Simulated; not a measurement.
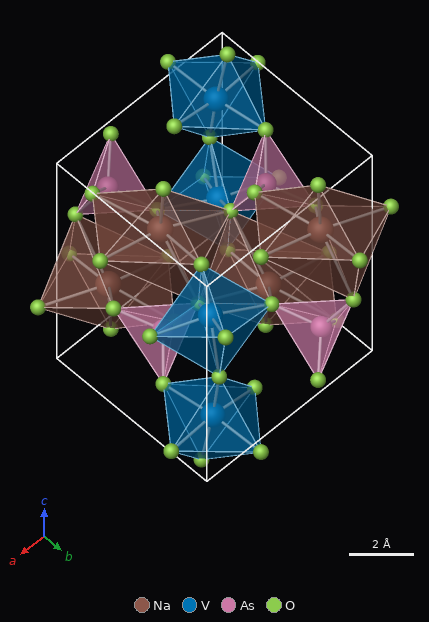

Figure 1. The structure as given in the input (polyhedral view of the cell of the calculation, seen at an oblique angle; polyhedra are completed across the faces of the cell).

Field-gradient calculation of NaVAsO$_{5}$ (part 1 of 3)

NaVAsO$_{5}$ (P2₁/c, 32 atoms in the cell), computed with DFT, PBE, plane-wave PAW, default files, scalar-relativistic, spin-polarised.

The structure derives from a Materials Project entry. Figures and captions count atoms from 1; the log counts them from 0 in places.

What the program printed
```
Engine: dft, x86_64-unknown-linux-gnu
Pseudopotentials: kind: paw
Pseudopotential: Na, paw, valence charge 9, recommended cutoff 420 eV (normal), Na.paw
Pseudopotential: V, paw, valence charge 13, recommended cutoff 420 eV (normal), V.paw
Pseudopotential: As, paw, valence charge 15, recommended cutoff 420 eV (normal), As.paw
Pseudopotential: O, paw, valence charge 6, recommended cutoff 420 eV (normal), O.paw
Functional definition: PBE
  parameter kappa = 0.804
  parameter beta = 0.06672455060314922
  exchange = pbe_x(kappa = kappa, mu = beta*pi^2/3)
  correlation = pbe_c(beta = beta)
Crystal: 32 atoms, lattice volume = 396.463 Å³
Basis set: ecut = 420 eV, 7761 PW (Γ), exchange–correlation on 96×120×100 points (8 copies of the dense FFT grid, shifted against one another)
Bands: 168, of which v1, the nominal top of the filled ones, is band 134 counted from 1 (133 counted from 0)
Symmetry: 4 space group operations
Space group: P21/c (ITA 14), of the structure as read, at distance tolerance 7.3e-5 Å
Magnetic group: BNS 14.75 (UNI 82), of the structure as read, at distance tolerance 7.3e-5 Å
k-points: 20 of 48
Non-local potential: Na, projectors of the file, l = 0: 3, l = 1: 2, l = 2: 1
Non-local potential: V, projectors of the file, l = 0: 3, l = 1: 2, l = 2: 3, l = 3: 1
Non-local potential: As, projectors of the file, l = 0: 2, l = 1: 2, l = 2: 3, l = 3: 1
Non-local potential: O, projectors of the file, l = 0: 2, l = 1: 2, l = 2: 1
PAW form: soft (Blöchl's): semilocal exchange-correlation on the pseudo side does not see the compensation charge
PAW one-centre angular grid: Na, 110 points (default); XC on 64 Gauss nodes
PAW one-centre angular grid: V, 590 points (default); XC on 64 Gauss nodes
PAW one-centre angular grid: As, 590 points (default); XC on 64 Gauss nodes
PAW one-centre angular grid: O, 110 points (default); XC on 64 Gauss nodes
Initial density: superposition of atomic densities (chi_scale 0.1, normalization cell, long waves kept (reshape's long-wave potential 0.03 eV rms))
Starting moments: Σ|m| = 4 μB on 4 of 32 sites
Initial wavefunctions: pseudopotential atomic-orbital guess
Functional: x = pbe(κ = 0.804, μ = 0.2195149727645171), c = pbe(β = 0.06672455060314922)
SCF iter   1: F=—  HF=-48386.060650 eV  |F-HF|=—  |Δ(HF+E_count)|=         —  Δρ=4.37e-2 (↑4.37e-2 ↓4.04e-2)  dr2=2.59e1  dr2_m=5.23e-1  M=4.000 μB ∫|m|=4.682 μB  β_m=0.30  ethr=3.10e-3  ⟨swp⟩=5.5  Hψ=21787  notcnv=0  defer=445
Mixer restart at iter 1: flushing history
preconditioner: auto → Kerker (q_TF=auto, 2.556 Å⁻¹)  [metal: Δε(μ)=0.010 eV  Ē_g=11.953 eV  σ=0.020 eV  W_gap=0.13  n_scr=106 (ndim 8)  ℏωp=23.9 eV  f_vac=0.008  D(μ)=15.24/eV (n_scr^D=118)]
spin=Collinear: Kerker preconditioning applied to the charge; magnetization (m = ρ↑ − ρ↓) channel mixes plain (no charge-response kernel on spin).
SCF iter   2: F=—  HF=-48381.894618 eV  |F-HF|=—  |Δ(HF+E_count)|=    4.17e0  Δρ=3.24e-2 (↑3.24e-2 ↓2.84e-2)  dr2=1.50e1  dr2_m=3.45e-1  M=4.000 μB ∫|m|=4.802 μB  β_m=0.64  ethr=3.10e-3  ⟨swp⟩=2.0  Hψ=11920  notcnv=0  defer=960
SCF iter   3: F=—  HF=-48378.145602 eV  |F-HF|=—  |Δ(HF+E_count)|=    3.75e0  Δρ=9.53e-3 (↑9.53e-3 ↓8.62e-3)  dr2=2.31e0  dr2_m=1.38e-2  M=4.000 μB ∫|m|=4.901 μB  β_m=0.66  ethr=3.10e-3  ⟨swp⟩=2.6  Hψ=14198  notcnv=0  defer=960
SCF iter   4: F=—  HF=-48377.660878 eV  |F-HF|=—  |Δ(HF+E_count)|=   4.85e-1  Δρ=4.31e-3 (↑4.31e-3 ↓3.77e-3)  dr2=4.60e-1  dr2_m=2.79e-3  M=4.000 μB ∫|m|=4.980 μB  β_m=0.79  ethr=8.63e-4  ⟨swp⟩=3.1  Hψ=12831  notcnv=0  defer=1048
SCF iter   5: F=—  HF=-48377.676989 eV  |F-HF|=—  |Δ(HF+E_count)|=   1.61e-2  Δρ=3.54e-3 (↑3.54e-3 ↓2.89e-3)  dr2=2.29e-1  dr2_m=1.09e-3  M=4.000 μB ∫|m|=4.921 μB  β_m=0.84  ethr=1.72e-4  ⟨swp⟩=2.0  Hψ=9100  notcnv=0  defer=1048
SCF iter   6: F=—  HF=-48377.669689 eV  |F-HF|=—  |Δ(HF+E_count)|=         —  Δρ=1.34e-3 (↑1.34e-3 ↓1.31e-3)  dr2=4.44e-2  dr2_m=1.59e-4  M=4.000 μB ∫|m|=4.934 μB  β_m=0.84  ethr=8.56e-5  ⟨swp⟩=2.0  Hψ=9672  notcnv=0  defer=1048
Mixer restart at iter 6: flushing history
SCF iter   7: F=—  HF=-48377.671327 eV  |F-HF|=—  |Δ(HF+E_count)|=   1.64e-3  Δρ=9.62e-4 (↑9.62e-4 ↓8.75e-4)  dr2=2.14e-2  dr2_m=3.91e-5  M=4.000 μB ∫|m|=4.941 μB  β_m=0.87  ethr=1.66e-5  ⟨swp⟩=2.1  Hψ=11280  notcnv=0  defer=1051
SCF iter   8: F=—  HF=-48377.671644 eV  |F-HF|=—  |Δ(HF+E_count)|=   3.17e-4  Δρ=5.56e-4 (↑5.56e-4 ↓5.31e-4)  dr2=9.96e-3  dr2_m=1.18e-5  M=4.000 μB ∫|m|=4.943 μB  β_m=0.92  ethr=7.97e-6  ⟨swp⟩=2.0  Hψ=11934  notcnv=0  defer=1045
SCF iter   9: F=—  HF=-48377.669624 eV  |F-HF|=—  |Δ(HF+E_count)|=   2.02e-3  Δρ=2.16e-4 (↑2.16e-4 ↓1.78e-4)  dr2=1.12e-3  dr2_m=4.85e-6  M=4.000 μB ∫|m|=4.945 μB  β_m=0.96  ethr=3.71e-6  ⟨swp⟩=2.0  Hψ=10620  notcnv=0  defer=1045
SCF iter  10: F=—  HF=-48377.669712 eV  |F-HF|=—  |Δ(HF+E_count)|=   8.80e-5  Δρ=1.20e-4 (↑1.20e-4 ↓1.19e-4)  dr2=3.42e-4  dr2_m=6.38e-7  M=4.000 μB ∫|m|=4.944 μB  β_m=0.97  ethr=4.16e-7  ⟨swp⟩=2.0  Hψ=11645  notcnv=0  defer=1045
SCF iter  11: F=—  HF=-48377.669625 eV  |F-HF|=—  |Δ(HF+E_count)|=   8.76e-5  Δρ=7.56e-5 (↑7.49e-5 ↓7.56e-5)  dr2=1.01e-4  dr2_m=1.21e-7  M=4.000 μB ∫|m|=4.944 μB  β_m=0.90  ethr=1.27e-7  ⟨swp⟩=2.0  Hψ=11280  notcnv=0  defer=1045
SCF iter  12: F=—  HF=-48377.669604 eV  |F-HF|=—  |Δ(HF+E_count)|=   2.04e-5  Δρ=3.51e-5 (↑3.51e-5 ↓3.10e-5)  dr2=1.43e-5  dr2_m=6.19e-8  M=4.000 μB ∫|m|=4.945 μB  β_m=0.83  ethr=3.77e-8  ⟨swp⟩=2.0  Hψ=11281  notcnv=0  defer=1045
SCF iter  13: F=—  HF=-48377.669627 eV  |F-HF|=—  |Δ(HF+E_count)|=   2.32e-5  Δρ=1.13e-5 (↑1.13e-5 ↓1.06e-5)  dr2=4.06e-6  dr2_m=9.27e-9  M=4.000 μB ∫|m|=4.945 μB  β_m=0.92  ethr=5.35e-9  ⟨swp⟩=2.0  Hψ=11921  notcnv=0  defer=1045
SCF iter  14: F=—  HF=-48377.669629 eV  |F-HF|=—  |Δ(HF+E_count)|=   1.27e-6  Δρ=9.86e-6 (↑9.86e-6 ↓8.92e-6)  dr2=1.47e-6  dr2_m=3.55e-9  M=4.000 μB ∫|m|=4.945 μB  β_m=0.78  ethr=1.52e-9  ⟨swp⟩=2.0  Hψ=11282  notcnv=0  defer=1045
SCF iter  15: F=—  HF=-48377.669629 eV  |F-HF|=—  |Δ(HF+E_count)|=   2.17e-8  Δρ=3.15e-6 (↑3.15e-6 ↓3.09e-6)  dr2=4.21e-7  dr2_m=3.54e-10  M=4.000 μB ∫|m|=4.945 μB  β_m=0.78  ethr=5.47e-10  ⟨swp⟩=2.0  Hψ=11282  notcnv=0  defer=1045
SCF iter  16: F=-48377.669629 eV  HF=-48377.669629 eV  |F-HF|=3.69e-8  |Δ(HF+E_count)|=   1.81e-8  Δρ=1.33e-6 (↑1.33e-6 ↓1.14e-6)  dr2=7.17e-8  dr2_m=2.34e-10  M=4.000 μB ∫|m|=4.945 μB  ethr=3.73e-11  ⟨swp⟩=13.2  Hψ=47692  notcnv=0
SCF 1 converged in 16 iterations: F = -48377.669629 eV  dr2 = 7.17e-8
  greatest PAW one-centre occupation: 1.000 electrons in one spin orbital (limit 2), on the V atom at site 7 (counted from 0), in its partial waves of l = 0
```

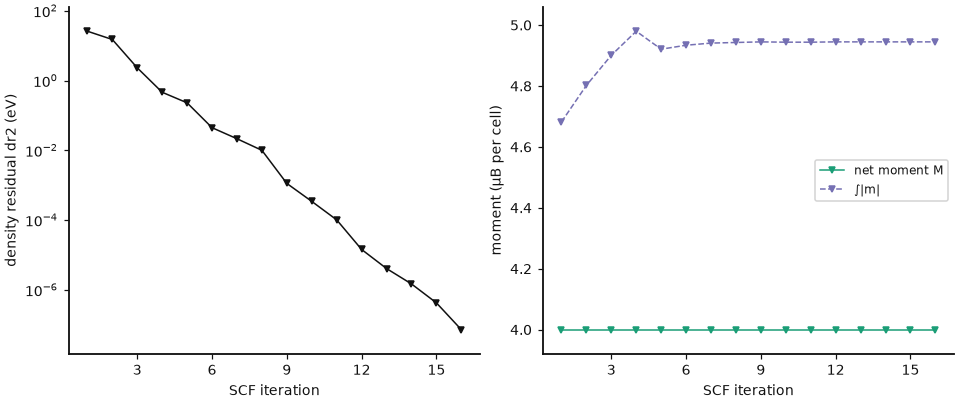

Figure 2. Convergence of the self-consistent field: density residual dr2 and magnetic moment against the SCF iteration. The residual falls at every step. The net moment stays at 4.0 μB per cell.

```
WARN: an SCF from antiferromagnetic starting moments (0.00, 0.00, 0.00, 0.00, 1.01, -1.01, -1.01, 1.01, 0.00, 0.00, 0.00, 0.00, 0.00, 0.00, 0.00, 0.00, 0.00, 0.00, 0.00, 0.00, 0.00, 0.00, 0.00, 0.00, 0.00, 0.00, 0.00, 0.00, 0.00, 0.00, 0.00, 0.00 Bohr magnetons, atom by atom) was not made, by what the run has read of turns of its moments that order reads lower: the deck asks for what bars it, or types moments that do (magnetization.spin_polarized, in the input reference, names some of the keys), or the run goes by scf.lower_state_search: light, the default, which as a rule tries one only behind a close that has lost an order of both signs, or on which an open d or half-filled 4f shell of a PAW file has lost a moment that was set nearer to Hund's than to what is left; or, under a Hubbard U, one that names an f shell that the input leaves bare beside given moments, or a larger moment for a shell of low spin that is given one. standard, with a start from the atoms, tries one behind each close (in a relaxation, ahead of its steps or at their end). To set out from that order, type those moments (crystal.atoms[].spin; where shells were raised to Hund's moment, beside crystal.symmetry.detect: false) under scf.lower_state_search: light. The bands of the close that named these starting moments, or of the one ahead of a search that led to it (under cold or Methfessel-Paxton smearing those of the Gaussian ahead of it) read a cost of -10.53 meV for the turn to them, carried on from a small turn (-10.53 by the pairs of d shells alone)
SCF converged after 16 iterations
Magnetization: 4.0000 μB (136.0000 up, 132.0000 down)
Absolute magnetization: 4.9500 μB (∫|ρ↑−ρ↓|, with the PAW one-centre terms)
Spin contamination: 0.0481 ħ² per cell (⟨S²⟩ above its minimum at these occupations)
Per-site moments (μB) at R_I (Å): [(0.0003729002053009237, 0.9839615726441037), (0.0003729002053006392, 0.9839615726441041), (0.0003729002053007715, 0.9839615726441041), (0.00037290020530090053, 0.9839615726441037), (0.7273665153557776, 0.7115345448739415), (0.7273665153557776, 0.7115345448739417), (0.7273665153557777, 0.7115345448739415), (0.7273665153557771, 0.7115345448739415), (0.005575680960337744, 0.7090011544770608), (0.005575680960337558, 0.7090011544770609), (0.005575680960337768, 0.7090011544770611), (0.005575680960337733, 0.7090011544770609), (0.006438309896521549, 0.7090011544770608), (0.006438309896521436, 0.7090011544770609), (0.006438309896521599, 0.7090011544770611), (0.0064383098965215225, 0.7090011544770609), (-0.0007982801939810628, 0.7122560875361065), (-0.0007982801939812456, 0.7122560875361066), (-0.0007982801939812027, 0.7122560875361066), (-0.0007982801939812505, 0.7122560875361066), (-0.07532630837629092, 0.7115345448739415), (-0.0753263083762909, 0.7115345448739417), (-0.07532630837629091, 0.7115345448739415), (-0.07532630837629065, 0.7115345448739415), (0.004030751807673619, 0.7137851324129361), (0.004030751807673719, 0.7137851324129368), (0.004030751807673691, 0.7137851324129367), (0.004030751807673754, 0.7137851324129365), (0.010088607790237151, 0.7091312601374798), (0.010088607790237222, 0.7091312601374798), (0.010088607790237134, 0.7091312601374798), (0.010088607790237089, 0.7091312601374798)]
Free energy (F): -48377.669629 eV
Harris-Foulkes:  -48377.669629 eV  (|F-HF|=3.69e-8)
Internal energy: -48377.666422 eV  (E = F + TS)
E sigma→0 (E₀):  -48377.668026 eV
Entropy (-TS):   -0.003206 eV (-0.100 meV/atom)
Fermi energy:    7.361242 eV
--- Per-component energies (eV) ---
  E_band       = -3298.707805
  E_kinetic    = 5719.237604
  E_local      = -25895.437118  (includes V_loc(G=0)·N_el)
  E_nonlocal   = -1433.344206
  E_hartree    = 11057.666602
  E_xc         = -2458.025929
  E_vxc        = -3046.377973  (∫ρ·V_xc dr)
  E_paw        = -16020.186779  (= ΣΔE_a)
  E_vpaw       = -758.169212  (= ΣTr[D̂ρ^β])
  E_aug_tail   = 0.049271  (compensation charges beyond the density's cutoff)
  E_ewald      = -19347.625867
  E_smearing   = -0.003206  (= −TS)
  E_closure    = 0.000000  (closes the sum)
  Σ components = -48377.669629   (vs F -48377.669629, Δ=0.00e0)
--- Forces (eV/Å), atoms counted from 1 ---
  atom   1  Na    -0.00517627     0.00388949     0.00450192
  atom   2  Na     0.00517627     0.00388949    -0.00450192
  atom   3  Na     0.00517627    -0.00388949    -0.00450192
  atom   4  Na    -0.00517627    -0.00388949     0.00450192
  atom   5  V     -0.35008825    -0.31880093     0.79533901
  atom   6  V      0.35008825    -0.31880093    -0.79533901
  atom   7  V      0.35008825     0.31880093    -0.79533901
  atom   8  V     -0.35008825     0.31880093     0.79533901
  atom   9  As    -0.01333445    -0.00842337     0.01172619
  atom  10  As     0.01333445    -0.00842337    -0.01172619
  atom  11  As     0.01333445     0.00842337    -0.01172619
  atom  12  As    -0.01333445     0.00842337     0.01172619
  atom  13  O      0.09569186    -0.07393401    -0.06322578
  atom  14  O     -0.09569186    -0.07393401     0.06322578
  atom  15  O     -0.09569186     0.07393401     0.06322578
  atom  16  O      0.09569186     0.07393401    -0.06322578
  atom  17  O      0.18643947     0.13265840     0.00387260
  atom  18  O     -0.18643947     0.13265840    -0.00387260
  atom  19  O     -0.18643947    -0.13265840    -0.00387260
  atom  20  O      0.18643947    -0.13265840     0.00387260
  atom  21  O      0.36602048     0.37485588    -0.85845058
  atom  22  O     -0.36602048     0.37485588     0.85845058
  atom  23  O     -0.36602048    -0.37485588     0.85845058
  atom  24  O      0.36602048    -0.37485588    -0.85845058
  atom  25  O     -0.18703395    -0.06716582     0.05476849
  atom  26  O      0.18703395    -0.06716582    -0.05476849
  atom  27  O      0.18703395     0.06716582    -0.05476849
  atom  28  O     -0.18703395     0.06716582     0.05476849
  atom  29  O     -0.08960376     0.06961772     0.10682233
  atom  30  O      0.08960376     0.06961772    -0.10682233
  atom  31  O      0.08960376    -0.06961772    -0.10682233
  atom  32  O     -0.08960376    -0.06961772     0.10682233
  max |Σ_I F_I| component: 1.11e-16 eV/Å
--- Stress (GPa, compression-positive) ---
       -2.770542       0.000000       0.495905
        0.000000      -2.753716      -0.000000
        0.495903      -0.000000      -3.910176
  P = ⅓ Tr σ = -3.1448 GPa (-31.448 kbar)
```

A run of the calculation behind this (32 atoms in its input) took 90 s on 4 threads of Intel Xeon Platinum 8488C (Sapphire Rapids), with a peak memory of 2.9 GiB. Command: `dft run input.yaml --threads 4 --pin off --max-ram 10240MiB --backend cpu --events-out ev --progress --plain --runs-dir out`. The host was shared, so the time is rough. The program was a development build.
